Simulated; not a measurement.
**Run report: LaLu$_{3}$Pd$_{2}$O$_{8}$, geometry relaxation (part 1 of 3)**

The run: geometry relaxation of LaLu$_{3}$Pd$_{2}$O$_{8}$ (14 atoms in the cell). Method and program: DFT PBE, scalar-relativistic, plane waves, PAW, no spin polarisation.

The structure derives from an entry of the Crystallography Open Database. It belongs to a series of runs on one base structure; here: 1 La, 3 Lu on the 4 sites of La, cell and atoms relaxed. Figures and captions count atoms from 1; the log counts them from 0 in places.

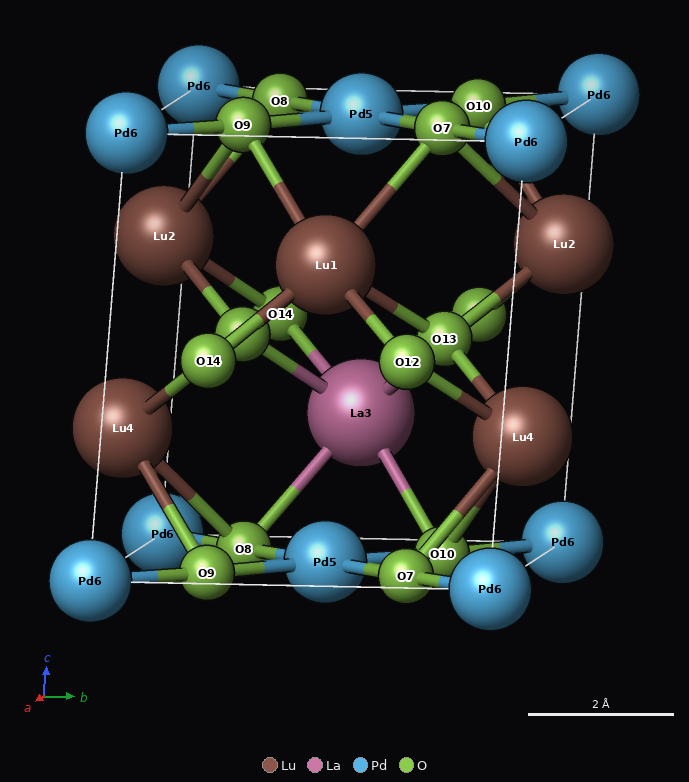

*The input geometry (ball-and-stick view of the cell of the calculation, seen slightly off an axis; atoms are numbered from 1 in the order of the input). An atom can appear more than once, as a periodic image.*

### The input
```yaml
crystal:
  lattice:
    - [-3.973315081, -3.973315081, 0.0]
    - [3.973315081, -3.973315081, 0.0]
    - [1.9866575405, 1.9866575405, 5.9066721495]
  atoms:
    - { symbol: Lu, position: [0.8550040804, 0.5022143926, 0.7006489815] }
    - { symbol: Lu, position: [0.3488230606, 0.0056097131, 0.7031769357] }
    - { symbol: La, position: [0.1536775468, 0.5002589694, 0.2968326257] }
    - { symbol: Lu, position: [0.6471461061, -0.0075299719, 0.3047911295] }
    - { symbol: Pd, position: [0.4932166206, 0.4992382068, -0.0007426374] }
    - { symbol: Pd, position: [-0.00396397, 0.002478931, 0.0003643932] }
    - { symbol: O, position: [0.7532010159, 0.7479591334, -0.0002430645] }
    - { symbol: O, position: [0.2487792163, 0.2518115322, -0.0011029504] }
    - { symbol: O, position: [0.7509207336, 0.2501034089, -0.0025702279] }
    - { symbol: O, position: [0.2481182799, 0.746706667, -0.0041975889] }
    - { symbol: O, position: [0.5071691347, 0.249002283, 0.5044082518] }
    - { symbol: O, position: [-0.0006083335, 0.749257055, 0.5040868543] }
    - { symbol: O, position: [0.5020009869, 0.7530324924, 0.5033217027] }
    - { symbol: O, position: [-0.0012688099, 0.2527808546, 0.4968708206] }
basis:
  ecutwfc: 420
kpoints:
  mp_grid: { grid: [4, 4, 4] }
hamiltonian:
  xc: pbe
scf:
  occupations: { method: gaussian, width: 0.05 }
output:
  forces: true
  stress: true
  eigenvalues: true
  write_density: true
  write_potential: true
  elf: true
  volumetric_format: npy
relax:
  adjacent_minimum: "off"
  f_tol: 0.03
  max_steps: 45
  cell: { stress_tol: 0.2 }
```

Hardware: 8 threads of Arm Neoverse N1, 24 GiB of memory available, shared host.

Launched with:
```bash
dft run input.yaml --threads 8 --pin off --max-ram 14336MiB --backend cpu --events-out ev --progress --plain --runs-dir out
```

### What the program printed
```
Engine: dft, aarch64-unknown-linux-gnu
Pseudopotentials: kind: paw
Pseudopotential: Lu, paw, valence charge 25, recommended cutoff 420 eV (normal), Lu.paw
Pseudopotential: La, paw, valence charge 11, recommended cutoff 420 eV (normal), La.paw
Pseudopotential: Pd, paw, valence charge 18, recommended cutoff 420 eV (normal), Pd.paw
Pseudopotential: O, paw, valence charge 6, recommended cutoff 420 eV (normal), O.paw
Functional definition: PBE
  parameter kappa = 0.804
  parameter beta = 0.06672455060314922
  exchange = pbe_x(kappa = kappa, mu = beta*pi^2/3)
  correlation = pbe_c(beta = beta)
Crystal: 14 atoms, lattice volume = 186.500 Å³
Basis set: ecut = 420 eV, 3657 PW (Γ), exchange–correlation on 80×80×90 points (8 copies of the dense FFT grid, shifted against one another)
Bands: 102, of which v1, the nominal top of the filled ones, is band 85 counted from 1 (84 counted from 0)
Symmetry: 1 space group operations
Space group: P1 (ITA 1), of the structure as read, at distance tolerance 5.7e-5 Å
k-points: 36 of 64 (time reversal used)
Non-local potential: Lu, projectors of the file, l = 0: 3, l = 1: 2, l = 2: 2, l = 3: 3
Non-local potential: La, projectors of the file, l = 0: 3, l = 1: 2, l = 2: 2, l = 3: 3
Non-local potential: Pd, projectors of the file, l = 0: 2, l = 1: 2, l = 2: 2, l = 3: 1
Non-local potential: O, projectors of the file, l = 0: 2, l = 1: 2, l = 2: 1
PAW form: soft (Blöchl's): semilocal exchange-correlation on the pseudo side does not see the compensation charge
PAW one-centre angular grid: Lu, 590 points (default); XC on 64 Gauss nodes
PAW one-centre angular grid: La, 590 points (default); XC on 64 Gauss nodes
PAW one-centre angular grid: Pd, 590 points (default); XC on 64 Gauss nodes
PAW one-centre angular grid: O, 110 points (default); XC on 64 Gauss nodes
Initial density: superposition of atomic densities (neutral atoms: chi_scale 0, normalization atom), corrected by the library's trained network
Initial wavefunctions: pseudopotential atomic-orbital guess
Functional: x = pbe(κ = 0.804, μ = 0.2195149727645171), c = pbe(β = 0.06672455060314922)
SCF iter   1: F=—  HF=-68946.769027 eV  |F-HF|=—  |Δ(HF+E_count)|=         —  Δρ=6.59e-3  dr2=5.04e-2  ethr=1.77e-3  ⟨swp⟩=6.8  Hψ=17286  notcnv=0  defer=45
preconditioner: auto → LDOS  [insulator: Δε(μ)=0.268 eV  Ē_g=12.885 eV  σ=0.050 eV  W_gap=0.61  n_scr=62 (ndim 8)  ℏωp=33.1 eV  f_vac=0.016  D(μ)=4.82/eV (n_scr^D=26)  ε∞_Penn≈7.6  β→1.0]
SCF iter   2: F=—  HF=-68946.753955 eV  |F-HF|=—  |Δ(HF+E_count)|=   1.51e-2  Δρ=3.02e-3  dr2=1.36e-2  ethr=2.97e-5  ⟨swp⟩=4.0  Hψ=10567  notcnv=0  defer=403
SCF iter   3: F=—  HF=-68946.750705 eV  |F-HF|=—  |Δ(HF+E_count)|=   3.25e-3  Δρ=8.86e-4  dr2=1.39e-3  ethr=7.99e-6  ⟨swp⟩=2.9  Hψ=7246  notcnv=0  defer=403
SCF iter   4: F=—  HF=-68946.750355 eV  |F-HF|=—  |Δ(HF+E_count)|=   3.50e-4  Δρ=2.99e-4  dr2=1.68e-4  ethr=8.19e-7  ⟨swp⟩=2.4  Hψ=6502  notcnv=0  defer=403
SCF iter   5: F=—  HF=-68946.750329 eV  |F-HF|=—  |Δ(HF+E_count)|=   2.53e-5  Δρ=1.85e-4  dr2=5.98e-5  ethr=9.90e-8  ⟨swp⟩=3.1  Hψ=8098  notcnv=0  defer=403
SCF iter   6: F=—  HF=-68946.750112 eV  |F-HF|=—  |Δ(HF+E_count)|=   2.17e-4  Δρ=1.37e-4  dr2=3.47e-5  ethr=3.52e-8  ⟨swp⟩=2.0  Hψ=5992  notcnv=0  defer=402
SCF iter   7: F=—  HF=-68946.750108 eV  |F-HF|=—  |Δ(HF+E_count)|=   4.03e-6  Δρ=9.32e-5  dr2=1.55e-5  ethr=2.04e-8  ⟨swp⟩=2.0  Hψ=5015  notcnv=0  defer=402
SCF iter   8: F=—  HF=-68946.750105 eV  |F-HF|=—  |Δ(HF+E_count)|=   2.51e-6  Δρ=3.56e-5  dr2=1.89e-6  ethr=9.11e-9  ⟨swp⟩=2.0  Hψ=5891  notcnv=0  defer=402
SCF iter   9: F=—  HF=-68946.750105 eV  |F-HF|=—  |Δ(HF+E_count)|=   1.90e-7  Δρ=2.16e-5  dr2=7.28e-7  ethr=1.11e-9  ⟨swp⟩=2.0  Hψ=6063  notcnv=0  defer=402
SCF iter  10: F=—  HF=-68946.750105 eV  |F-HF|=—  |Δ(HF+E_count)|=   5.33e-8  Δρ=1.34e-5  dr2=2.73e-7  ethr=4.28e-10  ⟨swp⟩=2.0  Hψ=6213  notcnv=0  defer=402
SCF iter  11: F=-68946.750105 eV  HF=-68946.750105 eV  |F-HF|=5.61e-8  |Δ(HF+E_count)|=   2.90e-8  Δρ=6.30e-6  dr2=6.19e-8  ethr=5.88e-11  ⟨swp⟩=18.8  Hψ=42219  notcnv=0
SCF 1 converged in 11 iterations: F = -68946.750105 eV  dr2 = 6.19e-8
  greatest PAW one-centre occupation: 0.999 electrons in one spin orbital (limit 2), on the Pd atom at site 4 (counted from 0), in its partial waves of l = 0
relax step   1: F+E_penalty+E_count = -68946.75010505 eV  Δ(F+E_penalty+E_count) = +0.000e0 eV  max|allowed force component| = 1.829e0 eV/Å  Δτ_max = 0.0000 Å  P = -0.705 GPa  Ω = 186.500 Å³  (11 SCF iters, dr2 threshold 1.00e-7 eV, accepted)
Crystal: 14 atoms, lattice volume = 191.651 Å³
Basis set: ecut = 420 eV, 3763 PW (Γ), exchange–correlation on 80×80×90 points (8 copies of the dense FFT grid, shifted against one another)
Initial density: handed on by an earlier stage of this run
Initial wavefunctions: those handed on with the density
iter 1 solved again at ethr=1.21e-3 eV; its pass at ethr=3.10e-3 eV (dr2=2.06e0 eV) is discarded
SCF iter   1: F=—  HF=-68947.305016 eV  |F-HF|=—  |Δ(HF+E_count)|=         —  Δρ=3.80e-2  dr2=2.06e0  ethr=1.21e-3  ⟨swp⟩=3.7  Hψ=25614  notcnv=0
preconditioner: auto → LDOS  [insulator: Δε(μ)=0.250 eV  Ē_g=12.647 eV  σ=0.050 eV  W_gap=0.81  n_scr=62 (ndim 8)  ℏωp=32.6 eV  f_vac=0.017  D(μ)=5.44/eV (n_scr^D=38)  ε∞_Penn≈7.7  β→1.0]
SCF iter   2: F=—  HF=-68947.755296 eV  |F-HF|=—  |Δ(HF+E_count)|=   4.50e-1  Δρ=4.34e-2  dr2=3.63e0  ethr=1.21e-3  ⟨swp⟩=7.7  Hψ=11919  notcnv=0  defer=54
SCF iter   3: F=—  HF=-68946.772864 eV  |F-HF|=—  |Δ(HF+E_count)|=   9.82e-1  Δρ=1.03e-2  dr2=1.55e-1  ethr=1.21e-3  ⟨swp⟩=4.5  Hψ=8546  notcnv=0  defer=361
SCF iter   4: F=—  HF=-68946.742737 eV  |F-HF|=—  |Δ(HF+E_count)|=   3.01e-2  Δρ=5.43e-3  dr2=5.61e-2  ethr=9.12e-5  ⟨swp⟩=4.4  Hψ=9974  notcnv=0  defer=384
SCF iter   5: F=—  HF=-68946.732025 eV  |F-HF|=—  |Δ(HF+E_count)|=   1.07e-2  Δρ=2.94e-3  dr2=1.62e-2  ethr=3.30e-5  ⟨swp⟩=4.6  Hψ=7859  notcnv=0  defer=384
SCF iter   6: F=—  HF=-68946.730221 eV  |F-HF|=—  |Δ(HF+E_count)|=   1.80e-3  Δρ=2.00e-3  dr2=7.48e-3  ethr=9.53e-6  ⟨swp⟩=2.2  Hψ=6264  notcnv=0  defer=385
SCF iter   7: F=—  HF=-68946.729363 eV  |F-HF|=—  |Δ(HF+E_count)|=   8.58e-4  Δρ=8.86e-4  dr2=1.36e-3  ethr=4.40e-6  ⟨swp⟩=2.1  Hψ=5991  notcnv=0  defer=385
SCF iter   8: F=—  HF=-68946.728999 eV  |F-HF|=—  |Δ(HF+E_count)|=   3.64e-4  Δρ=4.84e-4  dr2=3.74e-4  ethr=7.97e-7  ⟨swp⟩=3.0  Hψ=8667  notcnv=0  defer=385
SCF iter   9: F=—  HF=-68946.728882 eV  |F-HF|=—  |Δ(HF+E_count)|=   1.16e-4  Δρ=1.30e-4  dr2=3.26e-5  ethr=2.20e-7  ⟨swp⟩=3.0  Hψ=7710  notcnv=0  defer=385
SCF iter  10: F=—  HF=-68946.728877 eV  |F-HF|=—  |Δ(HF+E_count)|=   4.81e-6  Δρ=5.61e-5  dr2=4.79e-6  ethr=1.92e-8  ⟨swp⟩=3.3  Hψ=9179  notcnv=0  defer=385
SCF iter  11: F=-68946.728876 eV  HF=-68946.728877 eV  |F-HF|=9.15e-7  |Δ(HF+E_count)|=   3.16e-7  Δρ=2.91e-5  dr2=1.39e-6  ethr=8.24e-10  ⟨swp⟩=25.9  Hψ=59281  notcnv=0
SCF 2 converged in 11 iterations: F = -68946.728876 eV  dr2 = 1.39e-6
  greatest PAW one-centre occupation: 0.999 electrons in one spin orbital (limit 2), on the Pd atom at site 5 (counted from 0), in its partial waves of l = 0
relax step   2: F+E_penalty+E_count = -68946.72887626 eV  Δ(F+E_penalty+E_count) = +2.123e-2 eV  max|allowed force component| = 2.004e0 eV/Å  Δτ_max = 0.1953 Å  P = -0.701 GPa  Ω = 191.651 Å³  energy of the carried Pulay correction = -1.803e-2 eV  (11 SCF iters, dr2 threshold 1.40e-6 eV, rejected (line search))
[... from here on the SCF iterations and repeated set-up lines of each step are left out, up to the last step ...]
SCF 3 converged in 19 iterations: F = -68947.250606 eV  dr2 = 1.13e-9
relax step   3: F+E_penalty+E_count = -68947.25060629 eV  Δ(F+E_penalty+E_count) = -5.005e-1 eV  max|allowed force component| = 4.715e-1 eV/Å  Δτ_max = 0.0951 Å  P = -0.639 GPa  Ω = 187.246 Å³  energy of the carried Pulay correction = -2.643e-3 eV  (19 SCF iters, accepted)
SCF 4 converged in 10 iterations: F = -68947.374141 eV  dr2 = 3.51e-7
relax step   4: F+E_penalty+E_count = -68947.37414104 eV  Δ(F+E_penalty+E_count) = -1.235e-1 eV  max|allowed force component| = 4.832e-1 eV/Å  Δτ_max = 0.0584 Å  P = +0.404 GPa  Ω = 186.416 Å³  energy of the carried Pulay correction = +2.980e-4 eV  (10 SCF iters, dr2 threshold 1.40e-6 eV, accepted)
SCF 5 converged in 10 iterations: F = -68947.476604 eV  dr2 = 8.20e-7
relax step   5: F+E_penalty+E_count = -68947.47660379 eV  Δ(F+E_penalty+E_count) = -1.025e-1 eV  max|allowed force component| = 4.042e-1 eV/Å  Δτ_max = 0.1477 Å  P = +1.308 GPa  Ω = 185.461 Å³  energy of the carried Pulay correction = +3.696e-3 eV  (10 SCF iters, dr2 threshold 1.40e-6 eV, accepted)
SCF 6 converged in 9 iterations: F = -68947.528396 eV  dr2 = 2.66e-7
relax step   6: F+E_penalty+E_count = -68947.52839559 eV  Δ(F+E_penalty+E_count) = -5.179e-2 eV  max|allowed force component| = 2.055e-1 eV/Å  Δτ_max = 0.0451 Å  P = +0.062 GPa  Ω = 186.931 Å³  energy of the carried Pulay correction = -1.527e-3 eV  (9 SCF iters, dr2 threshold 1.40e-6 eV, accepted)
SCF 7 converged in 9 iterations: F = -68947.665263 eV  dr2 = 7.34e-7
relax step   7: F+E_penalty+E_count = -68947.66526281 eV  Δ(F+E_penalty+E_count) = -1.369e-1 eV  max|allowed force component| = 8.517e-1 eV/Å  Δτ_max = 0.2000 Å  P = -1.238 GPa  Ω = 188.534 Å³  energy of the carried Pulay correction = -7.180e-3 eV  (9 SCF iters, dr2 threshold 1.40e-6 eV, accepted)
SCF 8 converged in 9 iterations: F = -68947.922557 eV  dr2 = 1.36e-6
relax step   8: F+E_penalty+E_count = -68947.92255656 eV  Δ(F+E_penalty+E_count) = -2.573e-1 eV  max|allowed force component| = 1.140e0 eV/Å  Δτ_max = 0.1963 Å  P = -0.992 GPa  Ω = 189.154 Å³  energy of the carried Pulay correction = -9.352e-3 eV  (9 SCF iters, dr2 threshold 1.40e-6 eV, accepted)
SCF 9 converged in 9 iterations: F = -68948.295473 eV  dr2 = 1.28e-6
relax step   9: F+E_penalty+E_count = -68948.29547337 eV  Δ(F+E_penalty+E_count) = -3.729e-1 eV  max|allowed force component| = 1.129e0 eV/Å  Δτ_max = 0.1900 Å  P = -0.176 GPa  Ω = 189.409 Å³  energy of the carried Pulay correction = -1.024e-2 eV  (9 SCF iters, dr2 threshold 1.40e-6 eV, accepted)
SCF 10 converged in 10 iterations: F = -68948.577553 eV  dr2 = 1.40e-6
relax step  10: F+E_penalty+E_count = -68948.57755314 eV  Δ(F+E_penalty+E_count) = -2.821e-1 eV  max|allowed force component| = 8.887e-1 eV/Å  Δτ_max = 0.1957 Å  P = +0.575 GPa  Ω = 190.361 Å³  energy of the carried Pulay correction = -1.356e-2 eV  (10 SCF iters, dr2 threshold 1.40e-6 eV, accepted)
SCF 11 converged in 10 iterations: F = -68948.722228 eV  dr2 = 8.38e-7
relax step  11: F+E_penalty+E_count = -68948.72222826 eV  Δ(F+E_penalty+E_count) = -1.447e-1 eV  max|allowed force component| = 6.014e-1 eV/Å  Δτ_max = 0.2000 Å  P = +0.689 GPa  Ω = 188.603 Å³  energy of the carried Pulay correction = -7.423e-3 eV  (10 SCF iters, dr2 threshold 1.40e-6 eV, accepted)
SCF 12 converged in 10 iterations: F = -68948.471222 eV  dr2 = 6.62e-7
relax step  12: F+E_penalty+E_count = -68948.47122211 eV  Δ(F+E_penalty+E_count) = +2.510e-1 eV  max|allowed force component| = 1.182e0 eV/Å  Δτ_max = 0.1959 Å  P = -1.190 GPa  Ω = 190.347 Å³  energy of the carried Pulay correction = -1.351e-2 eV  (10 SCF iters, dr2 threshold 1.40e-6 eV, rejected (line search))
SCF 13 converged in 14 iterations: F = -68948.813231 eV  dr2 = 2.13e-9
relax step  13: F+E_penalty+E_count = -68948.81323065 eV  Δ(F+E_penalty+E_count) = -9.100e-2 eV  max|allowed force component| = 3.611e-1 eV/Å  Δτ_max = 0.0979 Å  P = +0.157 GPa  Ω = 189.248 Å³  energy of the carried Pulay correction = -9.684e-3 eV  (14 SCF iters, accepted)
SCF 14 converged in 9 iterations: F = -68948.864217 eV  dr2 = 5.57e-7
relax step  14: F+E_penalty+E_count = -68948.86421680 eV  Δ(F+E_penalty+E_count) = -5.099e-2 eV  max|allowed force component| = 7.188e-2 eV/Å  Δτ_max = 0.1000 Å  P = -0.001 GPa  Ω = 189.649 Å³  energy of the carried Pulay correction = -1.108e-2 eV  (9 SCF iters, dr2 threshold 1.40e-6 eV, accepted)
SCF 15 converged in 9 iterations: F = -68948.868050 eV  dr2 = 7.05e-8
relax step  15: F+E_penalty+E_count = -68948.86804954 eV  Δ(F+E_penalty+E_count) = -3.833e-3 eV  max|allowed force component| = 8.349e-3 eV/Å  Δτ_max = 0.0355 Å  P = -0.017 GPa  Ω = 189.689 Å³  energy of the carried Pulay correction = -1.122e-2 eV  (9 SCF iters, dr2 threshold 3.23e-7 eV, accepted)
SCF 16 converged in 7 iterations: F = -68948.884551 eV  dr2 = 7.48e-10
```

Time and hardware: the PBE cell relaxation behind this (14 atoms in its input) took 10 min on 8 threads of Arm Neoverse N1. The machine was shared, and the program was a development build.
